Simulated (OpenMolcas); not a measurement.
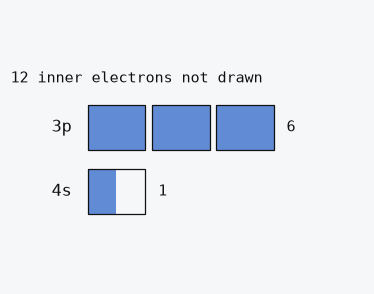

*The outer shells of the leading configuration of the lowest level: a box for each of the 2l + 1 orbitals, shaded by the share of the shell that is filled, with the electron count at the right.*

## Ca⁺: multiconfigurational calculation

System: Ca⁺.
Method: state-averaged CASSCF, active space 1 electron in the shells 3d 4s 4p, basis ANO-R2, X2C scalar Hamiltonian, spin-orbit coupling by RASSI with atomic mean-field integrals (OpenMolcas).

## Input
```
&GATEWAY
Coord
1

Ca 0.0 0.0 0.0
Basis=ANO-R2
Group=XYZ
NoMove
AngMom=0.0 0.0 0.0
AMFI
&SEWARD
&RASSCF
FileOrb=start.orb
Symmetry=1
Spin=2
nActEl=1 0 0
Inactive=3 6
Ras2=6 3
CIRoot=6 6 1
SDav=6
CIMx=300
Iter=120 100
PrWF=0.3
OrbListing=Nothing
MaxOrb=0
Atom
>>> COPY $Project.JobIph JOB001
&RASSCF
FileOrb=start.orb
Symmetry=2
Spin=2
nActEl=1 0 0
Inactive=3 6
Ras2=6 3
CIRoot=3 3 1
SDav=3
CIMx=300
Iter=120 100
PrWF=0.3
OrbListing=Nothing
MaxOrb=0
Atom
>>> COPY $Project.JobIph JOB002
&RASSI
NrOfJobIphs=2 6 3
1 2 3 4 5 6
1 2 3
IphNames
JOB001
JOB002
EJob
SpinOrbit
DIPRint=1.0
SOCoupling=1000.0
Subsets=2
MEES
Property=10
'ANGMOM' 1 'ANGMOM' 2 'ANGMOM' 3 'MLTPL  1' 1 'MLTPL  1' 2 'MLTPL  1' 3
'AMFI' 1 'AMFI' 2 'AMFI' 3 'MLTPL  2' 6
SOProperty=3
'ANGMOM' 1 'ANGMOM' 2 'ANGMOM' 3
```

The file start.orb holds starting orbitals from an earlier step. A driver script formed the levels outside the program, from RASSI's spin-orbit matrix and the active-space energies, averaged over the components of each term or state.

Hardware: 1 CPU thread, shared host.

Launched with:
```bash
OMP_NUM_THREADS=1 MOLCAS_MEM=2252 MOLCAS_PROJECT=a pymolcas a.inp > a.log  # once for each step of the input, in one work folder
```

## Log (extracts)
```
--- SEWARD ---
Basis set label: CA.ANO-R...6S5P3D1F.

      Electronic valence basis set:
      ------------------
      Associated Effective Charge  20.000000 au
      Associated Actual Charge     20.000000 au
      Nuclear Model: Finite nucleus - Gaussian distribution
        Gaussian exponent, Xi/bohr**(-2):  3.57222E+08

      Shell  nPrim  nBasis  Cartesian Spherical Contaminant
         s      19       6        X
         p      13       5        X
         d       6       3                 X
         f       5       1                 X
                  Relativistic X2C integrals
                  Atomic mean-field integrals
--- RASSCF ---
Wave function specifications:
      -----------------------------

      Number of closed shell electrons          18
      Number of electrons in active shells       1
      Max number of holes in RAS1 space          0
      Max nr of electrons in RAS3 space          0
      Number of inactive orbitals                9
      Number of active orbitals                  9
      Number of secondary orbitals              25
      Spin quantum number                      0.5
      State symmetry                             1
Orbital specifications:
      -----------------------

      Symmetry species                           1   2
                                                ag  au
      Frozen orbitals                            0   0
      Inactive orbitals                          3   6
      Active orbitals                            6   3
      RAS1 orbitals                              0   0
      RAS2 orbitals                              6   3
      RAS3 orbitals                              0   0
      Secondary orbitals                        12  13
      Deleted orbitals                           0   0
      Number of basis functions                 21  22
      Number of CSFs                             6
      Number of root(s) required                 6
      Iter CI   SX   CI       RASSCF       Energy    max ROT     max BLB   max BLB  Level Ln srch  Step   QN
          iter iter root      energy       change     param      element    value   shift minimum  type update
 Nr of preliminary CI iterations:   1
 ###############################################################################
 ###############################################################################
 ###                                                                         ###
 ###                                                                         ###
 ###    WARNING: Problems in orbital optimization.                           ###
 ###                                                                         ###
 ###                                                                         ###
 ###############################################################################
 ###############################################################################
  Warning: In symmetry  2, orbital p=   7 has diagonal density matrix element D(p,p) close to zero. D(p,p)=  0.000000E+00
  Warning: In symmetry  2, orbital p=   8 has diagonal density matrix element D(p,p) close to zero. D(p,p)=  0.000000E+00
        ...
  Warning: In symmetry  2, orbital p=   7 has diagonal density matrix element D(p,p) close to zero. D(p,p)=  0.000000E+00
  Warning: In symmetry  2, orbital p=   8 has diagonal density matrix element D(p,p) close to zero. D(p,p)=  0.000000E+00
  Warning: In symmetry  2, orbital p=   9 has diagonal density matrix element D(p,p) close to zero. D(p,p)=  0.000000E+00
        4   1    2    0  -679.36013974    2.27E-13   1.59E-07    6   7 2 -6.48E-08   0.50   0.00    SX    NO
      Convergence after  4 iterations
        5   1    2    0  -679.36013974   -4.55E-13   1.59E-07    6  10 2 -3.99E-08   0.50   0.00    SX    NO
      Natural orbitals and occupation numbers for root  1
      sym 1:   0.000000   0.000000   0.000000   0.000000   0.000000   1.000000
      sym 2:   0.000000   0.000000   0.000000
      Natural orbitals and occupation numbers for root  2
      sym 1:   0.000000   0.000000   0.000000   1.000000   0.000000   0.000000
      sym 2:   0.000000   0.000000   0.000000
      Natural orbitals and occupation numbers for root  3
      sym 1:   0.000000   0.000000   1.000000  -0.000000   0.000000   0.000000
      sym 2:   0.000000   0.000000   0.000000
::    RASSCF root number  1 Total energy:   -679.44216142
::    RASSCF root number  2 Total energy:   -679.34373540
::    RASSCF root number  3 Total energy:   -679.34373540
::    RASSCF root number  4 Total energy:   -679.34373540
::    RASSCF root number  5 Total energy:   -679.34373540
::    RASSCF root number  6 Total energy:   -679.34373540
--- RASSCF ---
Wave function specifications:
      -----------------------------

      Number of closed shell electrons          18
      Number of electrons in active shells       1
      Max number of holes in RAS1 space          0
      Max nr of electrons in RAS3 space          0
      Number of inactive orbitals                9
      Number of active orbitals                  9
      Number of secondary orbitals              25
      Spin quantum number                      0.5
      State symmetry                             2
Orbital specifications:
      -----------------------

      Symmetry species                           1   2
                                                ag  au
      Frozen orbitals                            0   0
      Inactive orbitals                          3   6
      Active orbitals                            6   3
      RAS1 orbitals                              0   0
      RAS2 orbitals                              6   3
      RAS3 orbitals                              0   0
      Secondary orbitals                        12  13
      Deleted orbitals                           0   0
      Number of basis functions                 21  22
      Number of CSFs                             3
      Number of root(s) required                 3
      Iter CI   SX   CI       RASSCF       Energy    max ROT     max BLB   max BLB  Level Ln srch  Step   QN
          iter iter root      energy       change     param      element    value   shift minimum  type update
 Nr of preliminary CI iterations:   1
 ###############################################################################
 ###############################################################################
 ###                                                                         ###
 ###                                                                         ###
 ###    WARNING: Problems in orbital optimization.                           ###
 ###                                                                         ###
 ###                                                                         ###
 ###############################################################################
 ###############################################################################
  Warning: In symmetry  1, orbital p=   4 has diagonal density matrix element D(p,p) close to zero. D(p,p)=  0.000000E+00
  Warning: In symmetry  1, orbital p=   5 has diagonal density matrix element D(p,p) close to zero. D(p,p)=  0.000000E+00
        ...
  Warning: In symmetry  1, orbital p=   7 has diagonal density matrix element D(p,p) close to zero. D(p,p)=  0.000000E+00
  Warning: In symmetry  1, orbital p=   8 has diagonal density matrix element D(p,p) close to zero. D(p,p)=  0.000000E+00
  Warning: In symmetry  1, orbital p=   9 has diagonal density matrix element D(p,p) close to zero. D(p,p)=  0.000000E+00
        4   1    2    0  -679.33667845   -7.96E-13  -3.79E-08    6  13 2 -7.54E-08   0.50   0.00    SX    NO
      Convergence after  4 iterations
        5   1    2    0  -679.33667845    5.68E-13  -3.79E-08    6  10 2 -2.96E-08   0.50   0.00    SX    NO
      Natural orbitals and occupation numbers for root  1
      sym 1:   0.000000   0.000000   0.000000   0.000000   0.000000   0.000000
      sym 2:  -0.000000   1.000000   0.000000
      Natural orbitals and occupation numbers for root  2
      sym 1:   0.000000   0.000000   0.000000   0.000000   0.000000   0.000000
      sym 2:   1.000000   0.000000   0.000000
      Natural orbitals and occupation numbers for root  3
      sym 1:   0.000000   0.000000   0.000000   0.000000   0.000000   0.000000
      sym 2:   0.000000   0.000000   1.000000
::    RASSCF root number  1 Total energy:   -679.33667845
::    RASSCF root number  2 Total energy:   -679.33667845
::    RASSCF root number  3 Total energy:   -679.33667845
--- RASSI ---
SPIN-FREE ENERGIES:
  (Shifted by EMIN (a.u.) =       -679.4421614153)

 SF State       Relative EMIN(au)   Rel lowest level(eV)    D:o, cm**(-1)      L_eff

     1             0.0000000000        0.0000000000              0.0000         0.0
     2             0.0984260145        2.6783082986          21602.0133         2.0
     3             0.0984260145        2.6783082986          21602.0133         2.0
     4             0.0984260145        2.6783082986          21602.0133         2.0
     5             0.0984260145        2.6783082986          21602.0133         2.0
     6             0.0984260145        2.6783082986          21602.0133         2.0
     7             0.1054829610        2.8703375935          23150.8340         1.0
     8             0.1054829610        2.8703375935          23150.8340         1.0
     9             0.1054829610        2.8703375935          23150.8340         1.0
     Dipole printing threshold changed to   1.00000000E+00

++ Dipole transition strengths (spin-free states):
   -----------------------------------------------
     for osc. strength at least  1.00000000E+00

  ( Max oscillator strength is only   0.34753278883173117      )
--
Eigenvalues of complex Hamiltonian:
   -----------------------------------
  (Shifted by EMIN (a.u.) =       -679.4421614153)

 SO State       Relative EMIN(au)   Rel lowest level(eV)    D:o, cm**(-1)     J-value

     1             0.0000000000        0.0000000000              0.0000         0.4
     2             0.0000000000        0.0000000000              0.0000         0.4
     3             0.0983166366        2.6753319738          21578.0076         1.1
     4             0.0983166366        2.6753319738          21578.0076         1.1
     5             0.0983166366        2.6753319738          21578.0076         1.2
     6             0.0983166366        2.6753319738          21578.0076         1.3
     7             0.0984989332        2.6802925151          21618.0170         1.4
     8             0.0984989332        2.6802925151          21618.0170         1.4
     9             0.0984989332        2.6802925151          21618.0170         2.2
    10             0.0984989332        2.6802925151          21618.0170         2.3
    11             0.0984989332        2.6802925151          21618.0170         2.1
    12             0.0984989332        2.6802925151          21618.0170         2.2
    13             0.1050568715        2.8587431078          23057.3181         0.4
    14             0.1050568715        2.8587431078          23057.3181         0.4
    15             0.1056960057        2.8761348364          23197.5919         1.4
    16             0.1056960057        2.8761348364          23197.5919         1.4
    17             0.1056960057        2.8761348364          23197.5919         0.8
    18             0.1056960057        2.8761348364          23197.5919         0.8
Weights of the five most important spin-orbit-free states for each spin-orbit state.

 SO State  Total energy (au)           Spin-free states, spin, and weights
 -------------------------------------------------------------------------------------------------------
    1         0.000000       1 0.5  1.0000    9 0.5  0.0000    8 0.5  0.0000    7 0.5  0.0000    6 0.5  0.0000
    2         0.000000       1 0.5  1.0000    9 0.5  0.0000    8 0.5  0.0000    7 0.5  0.0000    6 0.5  0.0000
    3         0.098317       3 0.5  0.3247    6 0.5  0.2549    5 0.5  0.2103    4 0.5  0.1592    2 0.5  0.0509
    4         0.098317       6 0.5  0.2684    3 0.5  0.2584    5 0.5  0.2325    2 0.5  0.1988    4 0.5  0.0419
    5         0.098317       4 0.5  0.3688    2 0.5  0.2566    6 0.5  0.1624    3 0.5  0.1131    5 0.5  0.0991
    6         0.098317       2 0.5  0.2937    5 0.5  0.2582    4 0.5  0.2301    6 0.5  0.1142    3 0.5  0.1038
    7         0.098499       6 0.5  0.5608    3 0.5  0.2150    4 0.5  0.0982    5 0.5  0.0721    2 0.5  0.0538
    8         0.098499       6 0.5  0.5643    3 0.5  0.2399    4 0.5  0.1154    2 0.5  0.0599    5 0.5  0.0204
    9         0.098499       5 0.5  0.5616    2 0.5  0.1911    3 0.5  0.1544    4 0.5  0.0805    6 0.5  0.0123
   10         0.098499       5 0.5  0.5163    2 0.5  0.3216    3 0.5  0.0976    4 0.5  0.0399    6 0.5  0.0246
   11         0.098499       4 0.5  0.4641    3 0.5  0.2884    2 0.5  0.2097    5 0.5  0.0222    6 0.5  0.0156
   12         0.098499       4 0.5  0.4018    2 0.5  0.3638    3 0.5  0.2047    6 0.5  0.0224    5 0.5  0.0073
```

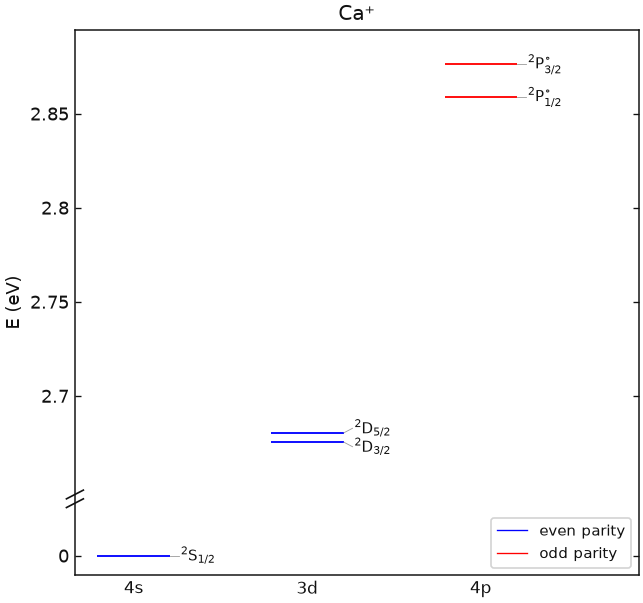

*Level diagram of Ca⁺.*

The lowest level is 4s ²S₁/₂. The first excited level, 3d ²D₃/₂, lies at 2.68 eV. Among those computed, the lowest level of opposite parity, 4p ²P°₁/₂, is at 2.86 eV. The leading LS term holds 100 % of a level on average. The ground level has g = 2.002.

| Configuration | Level | E (eV) |
| --- | --- | --- |
| 4s | ²S₁/₂ | 0 |
| 3d | ²D₃/₂ | 2.675 |
| 3d | ²D₅/₂ | 2.680 |
| 4p | ²P°₁/₂ | 2.859 |
| 4p | ²P°₃/₂ | 2.876 |

## Key numbers

```tsv
quantity	value
outcome	converged
lowest level	4s ²S₁/₂
first excited level	3d ²D₃/₂, 21,578 cm⁻¹ (measured: 13,650)
energy of the lowest spin-free term	−679.44216 hartree
energy of the lowest spin-orbit level	−679.44216 hartree
largest spread among components of a term	0.0 cm⁻¹
wall time	9 s
```

## Remarks

Against measured levels the run misses widely: 3d1 2D J = 3/2 comes out at 21,578 cm⁻¹ where 13,650 cm⁻¹ is measured. To bear in mind: only configurations of the active space are included.
